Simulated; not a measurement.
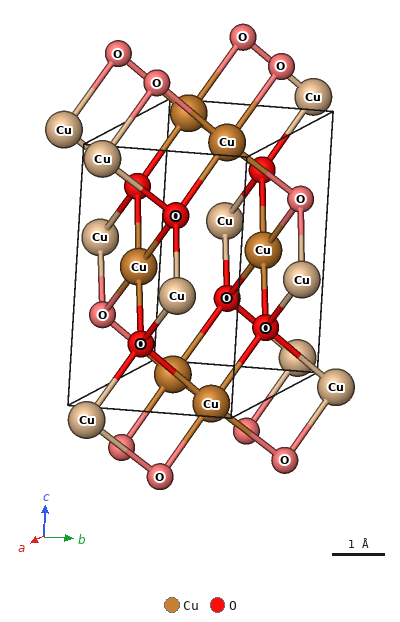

Fig. 1: The structure as given in the input (ball-and-stick view of the cell 2 times as large as that of the calculation, set on its symmetry axes, seen slightly off an axis; neighbours outside the cell are drawn fainter). An atom can appear more than once, as a periodic image. Near neighbours in the periodic cell (some may lie outside the picture): Cu has 4 O at 1.91 to 2.02 Å; O has 4 Cu at 1.91 to 2.02 Å.

## Single-point calculation of CuO (part 1 of 2)

CuO (Cc, 4 atoms in the cell), computed with DFT PBE+U, scalar-relativistic, plane waves, PAW, Ueff = 4 eV on Cu d, spin-polarised.

The structure derives from an entry of the Crystallography Open Database. It belongs to a series of runs on one base structure; here: coarse mesh, to find the state of the open shells. Figures and captions count atoms from 1; the log counts them from 0 in places.

### Input file
```yaml
crystal:
  lattice:
    - [2.3446497598, -1.7133998244, 0.0]
    - [2.3446497598, 1.7133998244, 0.0]
    - [-0.8605499118, 0.0, 5.0594394816]
  atoms:
    - { symbol: Cu, position: [0.0032, 0.4968, 0.0], spin: 1.0 }
    - { symbol: Cu, position: [0.4968, 0.0032, 0.5], spin: 1.0 }
    - { symbol: O, position: [0.5714, 0.4056, 0.2537] }
    - { symbol: O, position: [0.4056, 0.5714, 0.7537] }
basis:
  ecutwfc: 420
  ecutrho_ratio: 4
kpoints:
  mp_grid: { grid: [5, 5, 3] }
hamiltonian:
  xc: pbe
  hubbard: { sites: [{ species: Cu, l: d, u_eff: 4.0 }] }
scf:
  occupations: { method: gaussian, width: 0.05 }
output:
  forces: true
  stress: true
  eigenvalues: true
  populations: true
  hubbard: { sites: [{ species: Cu, l: d }] }
magnetization:
  spin_polarized: true
```

Machine: 4 threads of Intel Xeon @ 2.50GHz (Skylake/Cascade Lake), 32 GiB of memory available, shared host.

Launch command:
```bash
dft run input.yaml --threads 4 --pin off --max-ram 9216MiB --backend cpu --events-out ev --progress --plain --runs-dir out
```

### Log
```
Cu: projections on atomic orbitals take those of the free atom [Ne] 3s2 3p6 3d10 4s1, of charge +0.00 (hamiltonian.pseudopotentials.projection_atoms); the dataset's partial waves leave at most 2.0e-6 of an orbital's norm unspanned inside its sphere
O: projections on atomic orbitals take those of the free atom [He] 2s2 2p4, of charge +0.00 (hamiltonian.pseudopotentials.projection_atoms); the dataset's partial waves leave at most 1.9e-8 of an orbital's norm unspanned inside its sphere
Engine: dft, x86_64-unknown-linux-gnu
Pseudopotentials: kind: paw
Pseudopotential: Cu, paw, valence charge 19, recommended cutoff 420 eV (normal), Cu.paw
Pseudopotential: O, paw, valence charge 6, recommended cutoff 420 eV (normal), O.paw
Functional definition: PBE
  parameter kappa = 0.804
  parameter beta = 0.06672455060314922
  exchange = pbe_x(kappa = kappa, mu = beta*pi^2/3)
  correlation = pbe_c(beta = beta)
Crystal: 4 atoms, lattice volume = 40.651 Å³
Basis set: ecut = 420 eV, 789 PW (Γ), exchange–correlation on 40×40×72 points (8 copies of the dense FFT grid, shifted against one another)
Bands: 32, of which v1, the nominal top of the filled ones, is band 25 counted from 1 (24 counted from 0)
Symmetry: 2 space group operations
Space group: Cc (ITA 9), of the structure as read, at distance tolerance 3.4e-5 Å
Magnetic group: BNS 9.37 (UNI 44), of the structure as read, at distance tolerance 3.4e-5 Å
k-points: 24 of 75 (time reversal used)
Non-local potential: Cu, projectors of the file, l = 0: 3, l = 1: 2, l = 2: 3, l = 3: 1
Non-local potential: O, projectors of the file, l = 0: 2, l = 1: 2, l = 2: 1
PAW form: soft (Blöchl's): semilocal exchange-correlation on the pseudo side does not see the compensation charge
PAW one-centre angular grid: Cu, 590 points (default); XC on 64 Gauss nodes
PAW one-centre angular grid: O, 110 points (default); XC on 64 Gauss nodes
Initial density: superposition of atomic densities (chi_scale 0.1, normalization cell, long waves kept (reshape's long-wave potential 0.00 eV rms))
Starting moments: Σ|m| = 2 μB on 2 of 4 sites
Initial wavefunctions: pseudopotential atomic-orbital guess
Functional: x = pbe(κ = 0.804, μ = 0.2195149727645171), c = pbe(β = 0.06672455060314922)
iter 1 solved again at ethr=2.13e-3 eV; its pass at ethr=3.10e-3 eV (dr2=1.07e0 eV) is discarded
SCF iter   1: F=—  HF=-14379.890445 eV  |F-HF|=—  |Δ(HF+E_count)|=         —  Δρ=1.09e-1 (↑7.30e-2 ↓1.09e-1)  dr2=1.07e0  dr2_m=2.79e0  M=0.483 μB ∫|m|=0.528 μB  β_m=0.30  ethr=2.13e-3  ⟨swp⟩=1.1  Hψ=7416  notcnv=0
preconditioner: auto → Kerker (q_TF=auto, 2.824 Å⁻¹)  [metal: Δε(μ)=0.043 eV  Ē_g=14.251 eV  σ=0.050 eV  W_gap=0.45  n_scr=20 (ndim 8)  ℏωp=34.0 eV  f_vac=0.000  D(μ)=1.46/eV (n_scr^D=12)]
spin=Collinear: Kerker preconditioning applied to the charge; magnetization (m = ρ↑ − ρ↓) channel mixes plain (no charge-response kernel on spin).
SCF iter   2: F=—  HF=-14380.056852 eV  |F-HF|=—  |Δ(HF+E_count)|=   1.66e-1  Δρ=6.51e-2 (↑6.51e-2 ↓5.53e-2)  dr2=1.36e-1  dr2_m=1.21e0  M=0.575 μB ∫|m|=0.616 μB  β_m=0.30  ethr=2.13e-3  ⟨swp⟩=2.5  Hψ=2323  notcnv=0
SCF iter   3: F=—  HF=-14380.284980 eV  |F-HF|=—  |Δ(HF+E_count)|=   2.28e-1  Δρ=4.72e-2 (↑4.72e-2 ↓3.87e-2)  dr2=8.49e-2  dr2_m=6.10e-1  M=0.585 μB ∫|m|=0.621 μB  β_m=0.30  ethr=2.72e-4  ⟨swp⟩=2.5  Hψ=2737  notcnv=0  defer=84
SCF iter   4: F=—  HF=-14380.478541 eV  |F-HF|=—  |Δ(HF+E_count)|=   1.94e-1  Δρ=3.05e-2 (↑3.05e-2 ↓2.50e-2)  dr2=1.68e-2  dr2_m=2.85e-1  M=0.613 μB ∫|m|=0.645 μB  β_m=0.30  ethr=1.70e-4  ⟨swp⟩=2.4  Hψ=2695  notcnv=0  defer=84
SCF iter   5: F=—  HF=-14380.523226 eV  |F-HF|=—  |Δ(HF+E_count)|=   4.47e-2  Δρ=2.26e-2 (↑2.26e-2 ↓1.61e-2)  dr2=1.83e-2  dr2_m=1.38e-1  M=0.627 μB ∫|m|=0.657 μB  β_m=0.30  ethr=3.36e-5  ⟨swp⟩=2.0  Hψ=2168  notcnv=0  defer=86
SCF iter   6: F=—  HF=-14380.542731 eV  |F-HF|=—  |Δ(HF+E_count)|=   1.95e-2  Δρ=1.67e-2 (↑1.27e-2 ↓1.67e-2)  dr2=6.54e-3  dr2_m=7.87e-2  M=0.616 μB ∫|m|=0.645 μB  β_m=0.30  ethr=3.36e-5  ⟨swp⟩=2.2  Hψ=2430  notcnv=0  defer=86
SCF iter   7: F=—  HF=-14380.557205 eV  |F-HF|=—  |Δ(HF+E_count)|=   1.45e-2  Δρ=1.17e-2 (↑8.68e-3 ↓1.17e-2)  dr2=2.22e-3  dr2_m=3.85e-2  M=0.626 μB ∫|m|=0.652 μB  β_m=0.30  ethr=1.31e-5  ⟨swp⟩=2.0  Hψ=2604  notcnv=0  defer=88
SCF iter   8: F=—  HF=-14380.564127 eV  |F-HF|=—  |Δ(HF+E_count)|=   6.92e-3  Δρ=7.80e-3 (↑6.12e-3 ↓7.80e-3)  dr2=6.34e-4  dr2_m=1.80e-2  M=0.636 μB ∫|m|=0.661 μB  β_m=1.00  ethr=4.45e-6  ⟨swp⟩=1.0  Hψ=1448  notcnv=0  defer=88
SCF iter   9: F=—  HF=-14380.566869 eV  |F-HF|=—  |Δ(HF+E_count)|=   2.74e-3  Δρ=1.81e-3 (↑1.47e-3 ↓1.81e-3)  dr2=2.70e-3  dr2_m=9.56e-5  M=0.643 μB ∫|m|=0.671 μB  β_m=1.00  ethr=1.27e-6  ⟨swp⟩=2.0  Hψ=2681  notcnv=0  defer=88
SCF iter  10: F=—  HF=-14380.569225 eV  |F-HF|=—  |Δ(HF+E_count)|=   2.36e-3  Δρ=6.71e-4 (↑4.73e-4 ↓6.71e-4)  dr2=2.96e-5  dr2_m=1.13e-4  M=0.655 μB ∫|m|=0.682 μB  β_m=1.00  ethr=1.27e-6  ⟨swp⟩=2.0  Hψ=2386  notcnv=0  defer=88
SCF iter  11: F=—  HF=-14380.571082 eV  |F-HF|=—  |Δ(HF+E_count)|=   1.86e-3  Δρ=5.54e-4 (↑2.59e-4 ↓5.54e-4)  dr2=1.16e-4  dr2_m=3.14e-5  M=0.661 μB ∫|m|=0.688 μB  β_m=1.00  ethr=5.93e-8  ⟨swp⟩=2.0  Hψ=2660  notcnv=0  defer=88
SCF iter  12: F=—  HF=-14380.572055 eV  |F-HF|=—  |Δ(HF+E_count)|=   9.73e-4  Δρ=2.61e-4 (↑2.61e-4 ↓2.00e-4)  dr2=4.94e-5  dr2_m=6.49e-6  M=0.664 μB ∫|m|=0.690 μB  β_m=1.00  ethr=5.93e-8  ⟨swp⟩=2.0  Hψ=2664  notcnv=0  defer=88
SCF iter  13: F=—  HF=-14380.572598 eV  |F-HF|=—  |Δ(HF+E_count)|=   5.43e-4  Δρ=5.74e-4 (↑1.94e-4 ↓5.74e-4)  dr2=1.21e-4  dr2_m=3.03e-5  M=0.669 μB ∫|m|=0.695 μB  β_m=1.00  ethr=5.93e-8  ⟨swp⟩=2.0  Hψ=2621  notcnv=0  defer=88
SCF iter  14: F=—  HF=-14380.572953 eV  |F-HF|=—  |Δ(HF+E_count)|=   3.56e-4  Δρ=5.62e-4 (↑2.49e-4 ↓5.62e-4)  dr2=1.67e-4  dr2_m=1.85e-5  M=0.673 μB ∫|m|=0.698 μB  β_m=1.00  ethr=5.93e-8  ⟨swp⟩=2.3  Hψ=2087  notcnv=0  defer=88
SCF iter  15: F=—  HF=-14380.573143 eV  |F-HF|=—  |Δ(HF+E_count)|=   1.89e-4  Δρ=1.62e-4 (↑1.62e-4 ↓1.07e-4)  dr2=4.67e-6  dr2_m=5.32e-6  M=0.676 μB ∫|m|=0.701 μB  β_m=0.30  ethr=5.93e-8  ⟨swp⟩=2.0  Hψ=2613  notcnv=0  defer=88
Mixer restart at iter 15: flushing history
spin-set hold released at iteration 15 (site moments contracting): the magnetisation degrees of freedom join the quasi-Newton model from the next iteration; the mixer history was flushed
SCF iter  16: F=—  HF=-14380.573281 eV  |F-HF|=—  |Δ(HF+E_count)|=   1.39e-4  Δρ=3.72e-4 (↑2.34e-4 ↓3.72e-4)  dr2=1.06e-5  dr2_m=3.26e-5  M=0.680 μB ∫|m|=0.705 μB  β_m=0.65  ethr=9.33e-9  ⟨swp⟩=2.1  Hψ=2376  notcnv=0  defer=88
SCF iter  17: F=—  HF=-14380.573486 eV  |F-HF|=—  |Δ(HF+E_count)|=   2.05e-4  Δρ=6.50e-4 (↑4.71e-4 ↓6.50e-4)  dr2=2.69e-5  dr2_m=1.13e-4  M=0.688 μB ∫|m|=0.713 μB  β_m=0.82  ethr=9.33e-9  ⟨swp⟩=2.0  Hψ=2653  notcnv=0  defer=88
SCF iter  18: F=—  HF=-14380.573702 eV  |F-HF|=—  |Δ(HF+E_count)|=   2.16e-4  Δρ=1.15e-3 (↑5.17e-4 ↓1.15e-3)  dr2=2.14e-4  dr2_m=2.25e-4  M=0.702 μB ∫|m|=0.726 μB  β_m=0.91  ethr=9.33e-9  ⟨swp⟩=2.0  Hψ=2651  notcnv=0  defer=88  recentre
SCF iter  19: F=—  HF=-14380.573690 eV  |F-HF|=—  |Δ(HF+E_count)|=   1.22e-5  Δρ=1.09e-3 (↑5.44e-4 ↓1.09e-3)  dr2=1.83e-4  dr2_m=2.18e-4  M=0.701 μB ∫|m|=0.726 μB  β_m=0.50  ethr=9.33e-9  ⟨swp⟩=2.0  Hψ=2138  notcnv=0  defer=88
SCF iter  20: F=—  HF=-14380.573520 eV  |F-HF|=—  |Δ(HF+E_count)|=   1.70e-4  Δρ=6.54e-4 (↑4.30e-4 ↓6.54e-4)  dr2=3.49e-5  dr2_m=1.04e-4  M=0.690 μB ∫|m|=0.715 μB  β_m=0.33  ethr=9.33e-9  ⟨swp⟩=2.0  Hψ=2507  notcnv=0  defer=88
SCF iter  21: F=—  HF=-14380.573477 eV  |F-HF|=—  |Δ(HF+E_count)|=   4.23e-5  Δρ=7.45e-4 (↑7.45e-4 ↓6.38e-4)  dr2=1.75e-5  dr2_m=1.74e-4  M=0.686 μB ∫|m|=0.710 μB  β_m=0.71  ethr=9.33e-9  ⟨swp⟩=2.0  Hψ=2495  notcnv=0  defer=88
SCF iter  22: F=—  HF=-14380.573697 eV  |F-HF|=—  |Δ(HF+E_count)|=   2.20e-4  Δρ=8.82e-4 (↑7.41e-4 ↓8.82e-4)  dr2=3.46e-5  dr2_m=2.38e-4  M=0.702 μB ∫|m|=0.727 μB  β_m=0.86  ethr=9.33e-9  ⟨swp⟩=2.1  Hψ=2658  notcnv=0  defer=88
SCF iter  23: F=—  HF=-14380.573699 eV  |F-HF|=—  |Δ(HF+E_count)|=   1.28e-6  Δρ=8.99e-4 (↑7.52e-4 ↓8.99e-4)  dr2=4.36e-5  dr2_m=2.45e-4  M=0.703 μB ∫|m|=0.727 μB  β_m=0.11  ethr=9.33e-9  ⟨swp⟩=1.0  Hψ=1468  notcnv=0  defer=88
SCF iter  24: F=—  HF=-14380.573753 eV  |F-HF|=—  |Δ(HF+E_count)|=   5.43e-5  Δρ=9.20e-4 (↑7.77e-4 ↓9.20e-4)  dr2=2.91e-5  dr2_m=2.61e-4  M=0.707 μB ∫|m|=0.731 μB  β_m=0.05  ethr=9.33e-9  ⟨swp⟩=2.0  Hψ=2445  notcnv=0  defer=88
SCF iter  25: F=—  HF=-14380.573646 eV  |F-HF|=—  |Δ(HF+E_count)|=   1.07e-4  Δρ=4.95e-4 (↑4.16e-4 ↓4.95e-4)  dr2=6.39e-6  dr2_m=7.42e-5  M=0.703 μB ∫|m|=0.728 μB  β_m=0.92  ethr=9.33e-9  ⟨swp⟩=2.0  Hψ=2665  notcnv=0  defer=88
SCF iter  26: F=—  HF=-14380.574357 eV  |F-HF|=—  |Δ(HF+E_count)|=   7.12e-4  Δρ=1.30e-3 (↑1.13e-3 ↓1.30e-3)  dr2=1.90e-4  dr2_m=5.02e-4  M=0.756 μB ∫|m|=0.781 μB  β_m=0.96  ethr=9.33e-9  ⟨swp⟩=2.7  Hψ=2809  notcnv=0  defer=88  recentre
SCF iter  27: F=—  HF=-14380.573592 eV  |F-HF|=—  |Δ(HF+E_count)|=   7.65e-4  Δρ=1.01e-3 (↑7.14e-4 ↓1.01e-3)  dr2=1.53e-4  dr2_m=2.40e-4  M=0.693 μB ∫|m|=0.718 μB  β_m=0.27  ethr=9.33e-9  ⟨swp⟩=3.0  Hψ=3377  notcnv=0  defer=88
SCF iter  28: F=—  HF=-14380.573745 eV  |F-HF|=—  |Δ(HF+E_count)|=   1.53e-4  Δρ=7.47e-4 (↑3.98e-4 ↓7.47e-4)  dr2=4.16e-5  dr2_m=1.17e-4  M=0.708 μB ∫|m|=0.733 μB  β_m=0.32  ethr=9.33e-9  ⟨swp⟩=2.8  Hψ=3044  notcnv=0  defer=88
SCF iter  29: F=—  HF=-14380.573336 eV  |F-HF|=—  |Δ(HF+E_count)|=   4.09e-4  Δρ=1.11e-3 (↑9.29e-4 ↓1.11e-3)  dr2=4.13e-5  dr2_m=3.77e-4  M=0.679 μB ∫|m|=0.703 μB  β_m=0.76  ethr=9.33e-9  ⟨swp⟩=2.5  Hψ=2996  notcnv=0  defer=88
SCF iter  30: F=—  HF=-14380.572298 eV  |F-HF|=—  |Δ(HF+E_count)|=   1.04e-3  Δρ=1.95e-3 (↑1.67e-3 ↓1.95e-3)  dr2=1.45e-4  dr2_m=1.18e-3  M=0.650 μB ∫|m|=0.671 μB  β_m=0.19  ethr=9.33e-9  ⟨swp⟩=3.0  Hψ=3331  notcnv=0  defer=88  recentre
SCF iter  31: F=—  HF=-14380.574107 eV  |F-HF|=—  |Δ(HF+E_count)|=   1.81e-3  Δρ=1.14e-3 (↑9.44e-4 ↓1.14e-3)  dr2=6.86e-5  dr2_m=3.87e-4  M=0.737 μB ∫|m|=0.762 μB  β_m=0.16  ethr=9.33e-9  ⟨swp⟩=3.0  Hψ=3527  notcnv=0  defer=88
SCF iter  32: F=—  HF=-14380.575486 eV  |F-HF|=—  |Δ(HF+E_count)|=   1.38e-3  Δρ=2.10e-3 (↑1.62e-3 ↓2.10e-3)  dr2=2.73e-4  dr2_m=1.22e-3  M=0.821 μB ∫|m|=0.847 μB  β_m=0.15  ethr=9.33e-9  ⟨swp⟩=3.1  Hψ=3507  notcnv=0  defer=88  recentre
SCF iter  33: F=—  HF=-14380.576073 eV  |F-HF|=—  |Δ(HF+E_count)|=   5.87e-4  Δρ=2.43e-3 (↑1.84e-3 ↓2.43e-3)  dr2=4.95e-4  dr2_m=1.58e-3  M=0.849 μB ∫|m|=0.875 μB  β_m=0.87  ethr=9.33e-9  ⟨swp⟩=2.0  Hψ=2683  notcnv=0  defer=88
SCF iter  34: F=—  HF=-14380.573732 eV  |F-HF|=—  |Δ(HF+E_count)|=   2.34e-3  Δρ=8.80e-4 (↑7.59e-4 ↓8.80e-4)  dr2=3.25e-5  dr2_m=2.42e-4  M=0.706 μB ∫|m|=0.730 μB  β_m=0.92  ethr=9.33e-9  ⟨swp⟩=3.0  Hψ=3553  notcnv=0  defer=88
SCF iter  35: F=—  HF=-14380.575056 eV  |F-HF|=—  |Δ(HF+E_count)|=   1.32e-3  Δρ=1.90e-3 (↑1.44e-3 ↓1.90e-3)  dr2=2.31e-4  dr2_m=9.85e-4  M=0.799 μB ∫|m|=0.824 μB  β_m=0.96  ethr=9.33e-9  ⟨swp⟩=3.0  Hψ=3418  notcnv=0  defer=88  recentre
SCF iter  36: F=—  HF=-14380.575060 eV  |F-HF|=—  |Δ(HF+E_count)|=   3.65e-6  Δρ=1.92e-3 (↑1.47e-3 ↓1.92e-3)  dr2=2.49e-4  dr2_m=1.01e-3  M=0.799 μB ∫|m|=0.824 μB  β_m=0.89  ethr=9.33e-9  ⟨swp⟩=1.5  Hψ=1784  notcnv=0  defer=88
SCF iter  37: F=—  HF=-14380.574996 eV  |F-HF|=—  |Δ(HF+E_count)|=   6.34e-5  Δρ=1.88e-3 (↑1.44e-3 ↓1.88e-3)  dr2=2.40e-4  dr2_m=9.76e-4  M=0.796 μB ∫|m|=0.821 μB  β_m=0.14  ethr=9.33e-9  ⟨swp⟩=1.6  Hψ=1775  notcnv=0  defer=88
SCF iter  38: F=—  HF=-14380.574549 eV  |F-HF|=—  |Δ(HF+E_count)|=   4.48e-4  Δρ=1.39e-3 (↑1.16e-3 ↓1.39e-3)  dr2=2.14e-4  dr2_m=5.56e-4  M=0.775 μB ∫|m|=0.798 μB  β_m=0.44  ethr=9.33e-9  ⟨swp⟩=2.9  Hψ=2853  notcnv=0  defer=88
SCF iter  39: F=—  HF=-14380.573381 eV  |F-HF|=—  |Δ(HF+E_count)|=   1.17e-3  Δρ=9.36e-4 (↑8.95e-4 ↓9.36e-4)  dr2=5.66e-5  dr2_m=2.97e-4  M=0.680 μB ∫|m|=0.703 μB  β_m=0.73  ethr=9.33e-9  ⟨swp⟩=3.0  Hψ=3408  notcnv=0  defer=88
SCF iter  40: F=—  HF=-14380.574580 eV  |F-HF|=—  |Δ(HF+E_count)|=   1.20e-3  Δρ=1.78e-3 (↑1.25e-3 ↓1.78e-3)  dr2=3.13e-4  dr2_m=7.76e-4  M=0.774 μB ∫|m|=0.798 μB  β_m=0.70  ethr=9.33e-9  ⟨swp⟩=3.0  Hψ=3571  notcnv=0  defer=88  recentre
SCF iter  41: F=—  HF=-14380.572094 eV  |F-HF|=—  |Δ(HF+E_count)|=   2.49e-3  Δρ=2.31e-3 (↑1.68e-3 ↓2.31e-3)  dr2=4.15e-4  dr2_m=1.39e-3  M=0.644 μB ∫|m|=0.665 μB  β_m=0.14  ethr=9.33e-9  ⟨swp⟩=3.0  Hψ=3755  notcnv=0  defer=88
SCF iter  42: F=—  HF=-14380.573560 eV  |F-HF|=—  |Δ(HF+E_count)|=   1.47e-3  Δρ=8.97e-4 (↑7.50e-4 ↓8.97e-4)  dr2=5.18e-5  dr2_m=2.40e-4  M=0.692 μB ∫|m|=0.716 μB  β_m=0.29  ethr=9.33e-9  ⟨swp⟩=3.0  Hψ=3506  notcnv=0  defer=88
SCF iter  43: F=—  HF=-14380.571029 eV  |F-HF|=—  |Δ(HF+E_count)|=   2.53e-3  Δρ=2.45e-3 (↑1.81e-3 ↓2.45e-3)  dr2=4.78e-4  dr2_m=1.58e-3  M=0.611 μB ∫|m|=0.631 μB  β_m=0.43  ethr=9.33e-9  ⟨swp⟩=3.0  Hψ=3577  notcnv=0  defer=88  recentre
SCF iter  44: F=—  HF=-14380.575011 eV  |F-HF|=—  |Δ(HF+E_count)|=   3.98e-3  Δρ=1.78e-3 (↑1.44e-3 ↓1.78e-3)  dr2=1.88e-4  dr2_m=9.23e-4  M=0.797 μB ∫|m|=0.822 μB  β_m=0.12  ethr=9.33e-9  ⟨swp⟩=3.3  Hψ=4173  notcnv=0  defer=88
SCF iter  45: F=—  HF=-14380.573965 eV  |F-HF|=—  |Δ(HF+E_count)|=   1.05e-3  Δρ=1.07e-3 (↑9.34e-4 ↓1.07e-3)  dr2=6.58e-5  dr2_m=3.55e-4  M=0.726 μB ∫|m|=0.750 μB  β_m=0.30  ethr=9.33e-9  ⟨swp⟩=3.1  Hψ=3408  notcnv=0  defer=88
SCF iter  46: F=—  HF=-14380.569378 eV  |F-HF|=—  |Δ(HF+E_count)|=   4.59e-3  Δρ=2.51e-3 (↑1.65e-3 ↓2.51e-3)  dr2=7.71e-4  dr2_m=1.38e-3  M=0.551 μB ∫|m|=0.570 μB  β_m=0.27  ethr=9.33e-9  ⟨swp⟩=3.7  Hψ=4284  notcnv=0  defer=88  recentre
SCF iter  47: F=—  HF=-14380.570766 eV  |F-HF|=—  |Δ(HF+E_count)|=   1.39e-3  Δρ=2.45e-3 (↑1.79e-3 ↓2.45e-3)  dr2=5.03e-4  dr2_m=1.54e-3  M=0.602 μB ∫|m|=0.622 μB  β_m=0.38  ethr=9.33e-9  ⟨swp⟩=2.9  Hψ=3256  notcnv=0  defer=88
SCF iter  48: F=—  HF=-14380.573916 eV  |F-HF|=—  |Δ(HF+E_count)|=   3.15e-3  Δρ=1.04e-3 (↑8.49e-4 ↓1.04e-3)  dr2=6.17e-5  dr2_m=3.19e-4  M=0.721 μB ∫|m|=0.746 μB  β_m=0.67  ethr=9.33e-9  ⟨swp⟩=3.0  Hψ=3686  notcnv=0  defer=88
SCF iter  49: F=—  HF=-14380.573195 eV  |F-HF|=—  |Δ(HF+E_count)|=   7.21e-4  Δρ=1.32e-3 (↑9.95e-4 ↓1.32e-3)  dr2=1.10e-4  dr2_m=4.73e-4  M=0.672 μB ∫|m|=0.695 μB  β_m=0.47  ethr=9.33e-9  ⟨swp⟩=3.0  Hψ=3351  notcnv=0  defer=88
```

The PBE+U single point behind this (4 atoms in its input) needed 18 s on 4 threads of Intel Xeon Platinum 8259CL (Skylake/Cascade Lake). The machine was shared, so the time is rough. The program was a development build.
